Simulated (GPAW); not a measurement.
# Ti on a Zr site in ZrB: the Ti K absorption edge, part 2 of 3

Aim: near-edge spectra at the defect, next to it and farther off in Ti on a Zr site in ZrB.

GPAW 26.7.0; X-ray absorption from dipole matrix elements to empty bands, plane-wave PAW PBE.

So far. Step 3 (Ground state of the crystal): The mesh shows no gap, so the system is treated as a metal and the core electron is put at the Fermi level (neutral cell).

### 5. Spectrum with XCH, Ti atom 1

The holes are 6.6 Å apart. In GPAW the data set carries the hole's charge, so charge=0 means a charged cell and charge=-1 a neutral one. The excited electron is kept in the cell, where it fills the lowest empty states and screens the hole. After the field has converged, empty bands are computed with the density fixed and the dipole matrix elements are summed.

The absorber has 5 B at 2.25 Å and 1 B at 2.26 Å (octahedral; the defect atom itself).

Contents of xas.py:

```python
import numpy as np
from ase import Atoms
from ase.parallel import parprint, paropen
from gpaw import GPAW, PW, FermiDirac, Mixer, MixerDif, setup_paths
from gpaw.test import gen
setup_paths.insert(0, '.')
gen('Ti', name='fch1s', xcname='PBE', corehole=(1, 0, 1), write_xml=True)
from gpaw.mpi import world
world.barrier()

atoms = Atoms('TiZr7B8',
    cell=[[0, 4.65, 4.65],
     [4.65, 0, 4.65],
     [4.65, 4.65, 0]],
    scaled_positions=[[0.9998428, 0.0006215, 0.0003925],
     [0.9996252, 0.0000542, 0.5007906],
     [0.9991001, 0.5009968, 0.0004916],
     [0.4991238, 0.0011002, 0.0004206],
     [0.9992833, 0.5011454, 0.5003792],
     [0.4988826, 0.0010725, 0.500724],
     [0.4995703, 0.5001108, 0.0008022],
     [0.5001198, 0.5007851, 0.5004256],
     [0.2487709, 0.2507378, 0.2505918],
     [0.2411921, 0.2438154, 0.758105],
     [0.2424538, 0.7576661, 0.2429096],
     [0.7582184, 0.241959, 0.242368],
     [0.2417202, 0.7581618, 0.7588216],
     [0.7581655, 0.242557, 0.7579978],
     [0.7579654, 0.7594449, 0.2417713],
     [0.7491147, 0.7504119, 0.7505653]],
    pbc=True)
atoms.calc = calc = GPAW(legacy_gpaw=True, mode=PW(400, force_complex_dtype=True), xc='PBE', setups={0: 'fch1s'},
    kpts={'size': (3, 3, 3), 'gamma': True}, occupations=FermiDirac(0.1),
    charge=-1, mixer=Mixer(0.1, 5, 50), maxiter=150,
    convergence={'density': 0.0001, 'eigenstates': 1e-6}, txt='scf.txt')
energy = atoms.get_potential_energy() + calc.get_reference_energy()
ef = calc.get_fermi_level()
out = dict(energy=energy, fermi=ef, forces=atoms.get_forces().tolist())
parprint(f'all-electron energy {energy:.4f} eV, Fermi level {ef:.4f} eV')
ev = np.array([[calc.get_eigenvalues(k, s) for k in range(len(calc.get_ibz_k_points()))] for s in range(calc.get_number_of_spins())])
out['homo'], out['lumo'], out['counts'] = ev[ev < ef].max(), ev[ev > ef].min(), sorted(set((ev < ef).sum((0, 2)).tolist()))
out['filled'] = (ev[:, 0] < ef).sum(1).tolist()

from ase.units import Ha
from gpaw.xas import dipole_matrix_elements
nb = int(calc.get_number_of_electrons() / 2) + 136
top, nb = nb, nb + 8 + nb // 12
nscf = calc.fixed_density(kpts={'size': (4, 4, 4), 'gamma': True}, nbands=nb,
    convergence={'bands': top, 'eigenstates': 5e-3}, maxiter=60, txt='nscf.txt')
cell = atoms.cell.array
ops = [cell.T @ U.T @ np.linalg.inv(cell.T) for U in nscf.wfs.kd.symmetry.op_scc]
E = np.arange(-6, 28, 0.1)
fwhm = np.interp(E, [4, 25], [0.94, 3.5])
Y, X, zero, highest = 0, 0, 1e9, 1e9
for spin in range(nscf.get_number_of_spins()):
    wfs = nscf.wfs
    mine = wfs.bd.get_slice()  # this rank's bands
    A = dipole_matrix_elements(wfs.setups[0])
    eps = np.zeros((wfs.kd.nibzkpts, nb))
    d = np.zeros((3, A.shape[1], wfs.kd.nibzkpts, nb), complex)
    for kpt in wfs.kpt_u:
        if kpt.s == spin and 0 in kpt.P_ani:
            eps[kpt.k, mine] = kpt.eps_n * Ha
            d[:, :, kpt.k, mine] = (kpt.weight * wfs.nspins / 2) ** 0.5 * np.inner(A, kpt.P_ani[0])
    world.sum(eps)
    world.sum(d)
    T = np.einsum('amkn,bmkn->abkn', d, d.conj()).real
    T = sum(np.einsum('ai,ijkn,bj->abkn', R, T, R) for R in ops) / len(ops)
    empty = eps > ef
    zero, highest = min(zero, eps[empty].min()), min(highest, eps[:, top - 1].min())
    lines = [(eps, T, empty)] if spin == 0 else lines + [(eps, T, empty)]
for eps, T, empty in lines:
    f = np.einsum('aakn->akn', T).reshape(3, -1)
    x = eps.ravel() - zero
    w = np.interp(x, E, fwhm) / 2.35482
    g = np.exp(-0.5 * ((E[:, None] - x) / w) ** 2) / (w * (2 * np.pi) ** 0.5)
    Y = Y + (f * empty.ravel()) @ g.T
    X = X + (f * ~empty.ravel()) @ g.T
out.update(E=E.round(2).tolist(), xas=Y.tolist(), xes=X.tolist(), zero=zero, valid=highest - zero, nk=len(eps), nb=nb)
for i in range(0, len(E), 10):
    parprint(f'{E[i]:7.2f}', *(f'{v:10.3e}' for v in Y[:, i]))
import json
with paropen('out.json', 'w') as f:
    json.dump(out, f)
```

On the command line:

```sh
$ OMP_NUM_THREADS=1 mpirun -n 4 gpaw python xas.py
```

Numbers of over 12 decimals in the logs are rounded to 6 here.

Output:

```text
Input parameters:
  charge: -1
  convergence: {density: 0.0001,
                eigenstates: 1e-06}
  kpts: {gamma: True,
         size: (3, 3, 3)}
  maxiter: 150
  mixer: {backend: pulay,
          beta: 0.1,
          method: separate,
          nmaxold: 5,
          weight: 50}
  mode: {ecut: 400.0,
         force_complex_dtype: True,
         name: pw}
  occupations: {fixmagmom: False,
                name: fermi-dirac,
                width: 0.1}
  setups: {0: fch1s}
  xc: PBE

Initialize ...

[... PAW data sets ...]

Reference energy: -708839.341621  # eV

Spin-paired calculation

[... convergence settings ...]
Symmetries present (total): 1
  [... symmetry matrices ...]

27 k-points: 3 x 3 x 3 Monkhorst-Pack grid
14 k-points in the irreducible part of the Brillouin zone
       k-points in crystal coordinates                weights
   0:     0.00000000    0.00000000    0.00000000          1/27
   1:     0.00000000    0.00000000    0.33333333          2/27
   2:     0.00000000    0.33333333   -0.33333333          2/27
   3:     0.00000000    0.33333333    0.00000000          2/27
   4:     0.00000000    0.33333333    0.33333333          2/27
   5:     0.33333333   -0.33333333   -0.33333333          2/27
   6:     0.33333333   -0.33333333    0.00000000          2/27
   7:     0.33333333   -0.33333333    0.33333333          2/27
   8:     0.33333333    0.00000000   -0.33333333          2/27
   9:     0.33333333    0.00000000    0.00000000          2/27
          ...
  13:     0.33333333    0.33333333    0.33333333          2/27

Wave functions: Plane wave expansion
  Cutoff energy: 400.000 eV
  Number of coefficients (min, max): 3627, 3695
  Pulay-stress correction: 0.000000 eV/Ang^3 (de/decut=0.000000)
  Using FFTW library
  Wavefunction extrapolation:
    Improved wavefunction reuse through dual PAW basis

Occupation numbers: Fermi-Dirac:
  width: 0.1000  # eV

Eigensolver
   Davidson(niter=2)

Densities:
  Coarse grid: 32*32*32 grid
  Fine grid: 64*64*64 grid
  Total Charge: 0.000000

Density mixing:
  Method: separate
  Backend: pulay
  Linear mixing parameter: 0.1
  old densities: 5
  Width of damping distribution: 1.1
  Damping of long wavelength oscillations: 50

[... Hamiltonian set-up ...]
Number of atoms: 16
Number of atomic orbitals: 136
Number of bands in calculation: 77
Number of valence electrons: 121
Bands to converge: occupied

... initialized

Initializing position-dependent things.

Density initialized from atomic densities
Creating initial wave functions:
  77 bands from LCAO basis set

                     Zr    B
              Zr    B

               Zr    B
        Ti    B     Zr    B
             Zr   B

              Zr    B
       Zr    B

Atomic positions and initial magnetic moments

Positions:
   0 Ti     0.004715    4.651094    4.652159    ( 0.0000,  0.0000,  0.0000)
   1 Zr     2.328928    6.976933    4.648509    ( 0.0000,  0.0000,  0.0000)
   2 Zr     2.331921    4.648101    6.975451    ( 0.0000,  0.0000,  0.0000)
   3 Zr     0.007072    2.322881    2.326042    ( 0.0000,  0.0000,  0.0000)
   4 Zr     4.657089    6.973431    6.976993    ( 0.0000,  0.0000,  0.0000)
   5 Zr     2.333354    4.648171    2.324791    ( 0.0000,  0.0000,  0.0000)
   6 Zr     2.329245    2.326732    4.648517    ( 0.0000,  0.0000,  0.0000)
[...]
13 B      4.652580    7.050159    4.653360    ( 0.0000,  0.0000,  0.0000)
  14 B      4.655655    4.648776    7.055958    ( 0.0000,  0.0000,  0.0000)
  15 B      6.979544    6.973512    6.972799    ( 0.0000,  0.0000,  0.0000)

Unit cell:
           periodic     x           y           z      points  spacing
  1. axis:    yes    0.000000    4.650000    4.650000    32     0.1678
  2. axis:    yes    4.650000    0.000000    4.650000    32     0.1678
  3. axis:    yes    4.650000    4.650000    0.000000    32     0.1678

  Lengths:   6.576093   6.576093   6.576093
  Angles:   60.000000  60.000000  60.000000

Effective grid spacing dv^(1/3) = 0.1831

iter:   1  -148.376060
iter:   2  -135.328947   -0.50  -0.97
iter:   3  -131.925492   -1.19  -1.10
iter:   4  -131.671566   -0.22  -1.19
iter:   5  -128.769365   -1.21  -1.44
iter:   6  -128.932538   -2.48  -1.76
iter:   7  -129.164412   -1.24  -1.71
iter:   8  -128.855171   -1.64  -1.68
iter:   9  -128.867661   -2.19  -2.46
iter:  10  -128.856299c  -2.58  -2.48
iter:  11  -128.848543c  -3.65  -2.65
iter:  12  -128.848084c  -3.45  -2.94
iter:  13  -128.847637c  -4.71  -3.12
iter:  14  -128.847762c  -4.32  -3.30
iter:  15  -128.847531c  -5.07  -3.38
iter:  16  -128.847537c  -5.39  -3.58
iter:  17  -128.847595c  -5.41  -3.80
iter:  18  -128.847574c  -6.99c -4.25c

Converged after 18 iterations.

Dipole moment: (-0.730844, 0.016062, -0.089356) |e|*Ang

Energy contributions relative to reference atoms: (reference = -708839.341621)

Kinetic:       +207.743274
Potential:     -188.680347
External:        +0.000000
XC:            -149.342909
Entropy (-ST):   -0.148713
Local:           +1.506765
SIC:             +0.000000
--------------------------
Free energy:   -128.921930
Extrapolated:  -128.847574

Showing only first 2 kpts
 Kpt  Band  Eigenvalues  Occupancy
  0    58     11.21099    0.00000
  0    59     11.21124    0.00000
  0    60     11.21181    0.00000
  0    61     11.96482    0.00000

  1    58      9.88186    0.53881
  1    59     10.38038    0.00503
  1    60     10.38641    0.00474
[...]
Fermi level: 9.78210

No gap
No difference between direct/indirect transitions

Forces in eV/Ang:
  0 Ti    0.00253   -0.00326   -0.00210
  1 Zr    0.00609   -0.01419    0.01711
  2 Zr   -0.00770    0.01686    0.00033
  3 Zr   -0.03024    0.01456    0.00192
  4 Zr   -0.03092    0.00851   -0.00781
  5 Zr   -0.02796    0.01535    0.01032
  6 Zr    0.00089   -0.00599    0.01679
[...]
13 B     0.01737    0.67296   -0.02091
 14 B     0.02165   -0.00501    0.63820
 15 B     0.02963   -0.00501    0.00810
Scalar-relativistic atomic PBE calculation for Ti (Titanium, Z=22)
Core hole in 1s state (1s occupation: 1.0)
600 radial gridpoints.
|------------------------------------------------|
|------------------------------------------------|
[... the atom generator's iteration count ...]

Energy contributions:
-------------------------
Kinetic:     +674.447474
XC:           -35.419629
Potential:  -1308.910167
-------------------------
Total:       -669.882321

state      eigenvalue         ekin         rmax
-----------------------------------------------
1s^1.0 :  -188.328446   241.595575        0.045
2s^2.0 :   -22.066272    44.136720        0.261
2p^6.0 :   -19.008306    43.727640        0.209
3s^2.0 :    -2.998602     9.442615        0.829
3p^6.0 :    -2.109826     8.339293        0.841
3d^2.0 :    -0.656112     5.317940        0.856
4s^2.0 :    -0.453889     1.327875        2.530
4p^0.0 :    -0.294989     0.947178        2.971
-----------------------------------------------
(units: Bohr and Hartree)

Generating PAW setup
Kinetic energy of the core from tauc = 595.323382
Cutoffs:
rc(s)=2.400
rc(p)=2.000
rc(d)=2.000
rc(vbar)=1.800
rc(comp)=2.300
rc(nct)=2.400

Kinetic energy of the core states: 592.234858
Charge: 1.0
Core electrons: 9.0
Valence electrons: 12.0
Pseudo-core charge: 0.000000
Shape function alpha=1.890
Pseudo-electron charge 5.313599
state    eigenvalue         norm
--------------------------------
3s(2) :    -2.998602     0.216592
4s(2) :    -0.453889     1.019903
3p(6) :    -2.109826     0.333325
4p(0) :    -0.294989     0.968752
3d(2) :    -0.656112     0.420330
*d    :     0.343888
--------------------------------

Diagonalizing with gridspacing h=0.050

state   all-electron     PAW
-------------------------------
3s:      -2.998602    -2.998884
3p:      -2.109826    -2.110472
3d:      -0.656112    -0.656704
*f:                   -0.028297
-------------------------------
all-electron energy -708968.1892 eV, Fermi level 9.7821 eV
[...]
25.00  4.956e-07  4.945e-07  4.955e-07
  26.00  5.153e-07  5.148e-07  5.152e-07
  27.00  5.343e-07  5.335e-07  5.341e-07
```

The job ended after 3.4 min (4 MPI ranks of Arm Neoverse V1, shared host; peak memory 0.57 GiB).

The Ti K spectrum, Ti atom 1, excited-electron core hole (neutral cell) (energy from the lowest empty level; intensity scaled to a mean of 1 over the first 20 eV):

```
E (eV)  intensity
  -2.0       0.00
  -0.5       0.08
   1.0       0.33
   2.5       0.31
   4.0       0.35
   5.5       0.51
   7.0       0.65
   8.5       1.04
  10.0       0.70
  11.5       0.95
  13.0       1.13
  14.5       1.67
  16.0       1.87
  17.5       1.83
  19.0       1.68
  20.5       1.57
  22.0       1.53
  23.5       1.40
  25.0       1.40
  26.5       1.49
```

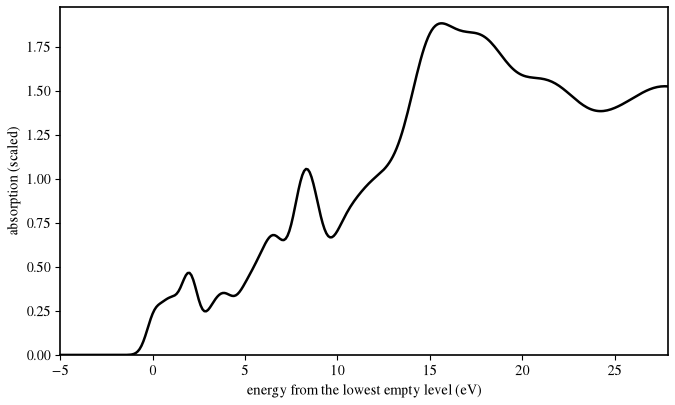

The Ti K edge, Ti atom 1, excited-electron core hole (neutral cell): main maxima at 2.0, 8.3 and 15.6 eV.

Main maxima below 27 eV (height): 2.0 eV (0.47), 8.3 eV (1.06) and 15.6 eV (1.88). A K edge sees empty p states. The weak features of the first eV are p character mixed into the empty d bands; the main 4p edge lies above them.

The total-energy difference is 4982.03 eV. One term is added: -22.82 eV, since the hole is spin-paired here and a spin-polarised one costs that much less in the free atom (computed apart). The photon energy is then 4959.21 eV. The tabulated edge of the element is 4966 eV. The functional leaves an error of a few eV in such absolute values.

### 6. Cell without a hole, the energy reference

The absorbing element, whose data set is made anew, changes for the next run, so it gets a reference energy of its own.

Contents of scf.py:

```python
import numpy as np
from ase import Atoms
from ase.parallel import parprint, paropen
from gpaw import GPAW, PW, FermiDirac, Mixer, MixerDif, setup_paths
from gpaw.test import gen
setup_paths.insert(0, '.')
gen('B', name='nch1s', xcname='PBE', corehole=(1, 0, 0), write_xml=True)
from gpaw.mpi import world
world.barrier()

atoms = Atoms('TiZr7B8',
    cell=[[0, 4.65, 4.65],
     [4.65, 0, 4.65],
     [4.65, 4.65, 0]],
    scaled_positions=[[0.9998428, 0.0006215, 0.0003925],
     [0.9996252, 0.0000542, 0.5007906],
     [0.9991001, 0.5009968, 0.0004916],
     [0.4991238, 0.0011002, 0.0004206],
     [0.9992833, 0.5011454, 0.5003792],
     [0.4988826, 0.0010725, 0.500724],
     [0.4995703, 0.5001108, 0.0008022],
     [0.5001198, 0.5007851, 0.5004256],
     [0.2487709, 0.2507378, 0.2505918],
     [0.2411921, 0.2438154, 0.758105],
     [0.2424538, 0.7576661, 0.2429096],
     [0.7582184, 0.241959, 0.242368],
     [0.2417202, 0.7581618, 0.7588216],
     [0.7581655, 0.242557, 0.7579978],
     [0.7579654, 0.7594449, 0.2417713],
     [0.7491147, 0.7504119, 0.7505653]],
    pbc=True)
atoms.calc = calc = GPAW(legacy_gpaw=True, mode=PW(400, force_complex_dtype=True), xc='PBE', setups={11: 'nch1s'},
    kpts={'size': (3, 3, 3), 'gamma': True}, occupations=FermiDirac(0.1),
    charge=0, mixer=Mixer(0.1, 5, 50), maxiter=150,
    convergence={'density': 0.0001, 'eigenstates': 1e-6}, txt='scf.txt')
energy = atoms.get_potential_energy() + calc.get_reference_energy()
ef = calc.get_fermi_level()
out = dict(energy=energy, fermi=ef, forces=atoms.get_forces().tolist())
parprint(f'all-electron energy {energy:.4f} eV, Fermi level {ef:.4f} eV')
ev = np.array([[calc.get_eigenvalues(k, s) for k in range(len(calc.get_ibz_k_points()))] for s in range(calc.get_number_of_spins())])
out['homo'], out['lumo'], out['counts'] = ev[ev < ef].max(), ev[ev > ef].min(), sorted(set((ev < ef).sum((0, 2)).tolist()))
out['filled'] = (ev[:, 0] < ef).sum(1).tolist()
import json
with paropen('out.json', 'w') as f:
    json.dump(out, f)
```

On the command line:

```sh
$ OMP_NUM_THREADS=1 mpirun -n 4 gpaw python scf.py
```

Output:

```text
Input parameters:
  convergence: {density: 0.0001,
                eigenstates: 1e-06}
  kpts: {gamma: True,
         size: (3, 3, 3)}
  maxiter: 150
  mixer: {backend: pulay,
          beta: 0.1,
          method: separate,
          nmaxold: 5,
          weight: 50}
  mode: {ecut: 400.0,
         force_complex_dtype: True,
         name: pw}
  occupations: {fixmagmom: False,
                name: fermi-dirac,
[...]
2s(2) :    -0.347030     1.005232
*s    :     0.652970
2p(1) :    -0.132526     0.982729
*p    :     0.867474
*d    :     0.000000
--------------------------------

Diagonalizing with gridspacing h=0.050

state   all-electron     PAW
-------------------------------
2s:      -0.347030    -0.347449
2p:      -0.132526    -0.132867
*d:                    0.040435
*f:                    0.071313
-------------------------------
all-electron energy -713950.2194 eV, Fermi level 9.6851 eV
[key lines of the parts left out:]
Converged after 18 iterations.
Dipole moment: (-0.734039, 0.015056, -0.091160) |e|*Ang
Free energy:   -115.430077
Fermi level: 9.68506
```

Run time: 49 s. Hardware: 4 MPI ranks; peak memory 0.33 GiB; 3.2 min of CPU time.

Reference energy: -713950.219 eV with the cores included.

### 7. Spectrum with XCH, B atom 12

The holes are 6.6 Å apart. The excited electron is kept in the cell, where it fills the lowest empty states and screens the hole. After the field has converged, empty bands are computed with the density fixed and the dipole matrix elements are summed.

The absorber has 1 Ti at 2.25 Å, 4 Zr at 2.33 Å and 1 Zr at 2.40 Å (distorted octahedral; 2.2 Å from the defect atom).

xas.py, as its differences from that of step 5:

```diff
@@ -6,3 +6,3 @@
 setup_paths.insert(0, '.')
-gen('Ti', name='fch1s', xcname='PBE', corehole=(1, 0, 1), write_xml=True)
+gen('B', name='fch1s', xcname='PBE', corehole=(1, 0, 1), write_xml=True)
 from gpaw.mpi import world
@@ -31,3 +31,3 @@
     pbc=True)
-atoms.calc = calc = GPAW(legacy_gpaw=True, mode=PW(400, force_complex_dtype=True), xc='PBE', setups={0: 'fch1s'},
+atoms.calc = calc = GPAW(legacy_gpaw=True, mode=PW(400, force_complex_dtype=True), xc='PBE', setups={11: 'fch1s'},
     kpts={'size': (3, 3, 3), 'gamma': True}, occupations=FermiDirac(0.1),
@@ -52,3 +52,3 @@
 E = np.arange(-6, 28, 0.1)
-fwhm = np.interp(E, [4, 25], [0.94, 3.5])
+fwhm = np.interp(E, [4, 25], [0.9, 3.5])
 Y, X, zero, highest = 0, 0, 1e9, 1e9
@@ -57,3 +57,3 @@
     mine = wfs.bd.get_slice()  # this rank's bands
-    A = dipole_matrix_elements(wfs.setups[0])
+    A = dipole_matrix_elements(wfs.setups[11])
     eps = np.zeros((wfs.kd.nibzkpts, nb))
@@ -61,5 +61,5 @@
     for kpt in wfs.kpt_u:
-        if kpt.s == spin and 0 in kpt.P_ani:
+        if kpt.s == spin and 11 in kpt.P_ani:
             eps[kpt.k, mine] = kpt.eps_n * Ha
-            d[:, :, kpt.k, mine] = (kpt.weight * wfs.nspins / 2) ** 0.5 * np.inner(A, kpt.P_ani[0])
+            d[:, :, kpt.k, mine] = (kpt.weight * wfs.nspins / 2) ** 0.5 * np.inner(A, kpt.P_ani[11])
     world.sum(eps)
```

On the command line:

```sh
$ OMP_NUM_THREADS=1 mpirun -n 4 gpaw python xas.py
```

Output:

```text
Input parameters:
  charge: -1
  convergence: {density: 0.0001,
                eigenstates: 1e-06}
  kpts: {gamma: True,
         size: (3, 3, 3)}
  maxiter: 150
  mixer: {backend: pulay,
          beta: 0.1,
          method: separate,
          nmaxold: 5,
          weight: 50}
  mode: {ecut: 400.0,
         force_complex_dtype: True,
         name: pw}
  occupations: {fixmagmom: False,
[...]
*p    :     0.350422
*d    :     0.000000
--------------------------------

Diagonalizing with gridspacing h=0.050

state   all-electron     PAW
-------------------------------
2s:      -0.872538    -0.873275
2p:      -0.649578    -0.650581
*d:                   -0.077574
*f:                   -0.014711
-------------------------------
all-electron energy -713759.3636 eV, Fermi level 9.8210 eV
[...]
26.00  2.768e-04  2.338e-04  2.347e-04
  27.00  3.336e-04  2.992e-04  3.001e-04
[key lines of the parts left out:]
Converged after 17 iterations.
Dipole moment: (-0.471922, 0.013948, -0.091644) |e|*Ang
Free energy:   -131.588723
Fermi level: 9.82104
```

It took 3.3 min on 4 MPI ranks; peak memory 0.57 GiB; 13 min of CPU time.

The B K spectrum, B atom 12, excited-electron core hole (neutral cell) (energy from the lowest empty level; intensity scaled to a mean of 1 over the first 20 eV):

```
E (eV)  isotropic  ε ∥ x  ε ∥ y
  -2.0       0.00   0.00   0.00
  -0.5       0.09   0.06   0.10
   1.0       0.73   0.66   0.77
   2.5       0.92   0.74   1.01
   4.0       1.00   0.67   1.16
   5.5       1.64   2.32   1.30
   7.0       1.12   1.36   1.00
   8.5       0.65   0.73   0.61
  10.0       0.71   0.78   0.67
  11.5       1.19   0.82   1.37
  13.0       1.27   1.02   1.40
  14.5       1.28   1.32   1.26
  16.0       1.24   1.28   1.22
  17.5       0.89   0.90   0.89
  19.0       0.48   0.53   0.45
  20.5       0.37   0.41   0.34
  22.0       0.33   0.36   0.32
  23.5       0.32   0.35   0.30
  25.0       0.43   0.48   0.40
  26.5       0.62   0.68   0.59
```

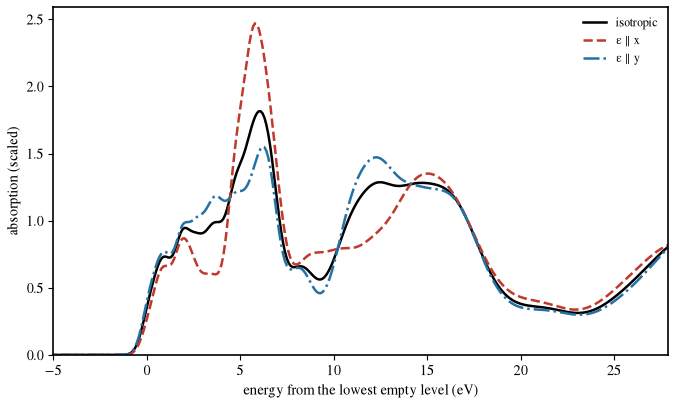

The B K edge, B atom 12, excited-electron core hole (neutral cell): main maxima at 2.1, 6.0 and 12.5 eV.

Main maxima below 24 eV (height): 2.1 eV (0.95), 6.0 eV (1.81) and 12.5 eV (1.29). A K edge sees empty p states on the absorber.

The total-energy difference is 190.86 eV. One term is added: -5.59 eV, since the hole is spin-paired here and a spin-polarised one costs that much less in the free atom (computed apart). The photon energy is then 185.27 eV. The functional leaves an error of a few eV in such absolute values.

(Continued in part 3 of 3.)

[Banner, clock and machine lines of the logs are left out without a mark of their own.]

[Logs are printed without paths, hosts, clocks, repeated set-up lines and the standing remarks that a program may print on its own settings, such as how far it seeks lower states.]

[Hosts, paths, dates, database ids (printed as entryN), source tags and the programs' standing remarks are cut or masked in the printed files.]

[Lists of maxima count a maximum above −3 eV only where it reaches 4 % of the highest in the window and stands out from its surroundings by 2 % of it (1.5 % where it reaches 55 %); shoulders and weaker maxima are passed over, and of the rest the first, up to two pre-edge ones and the few strongest are named.]
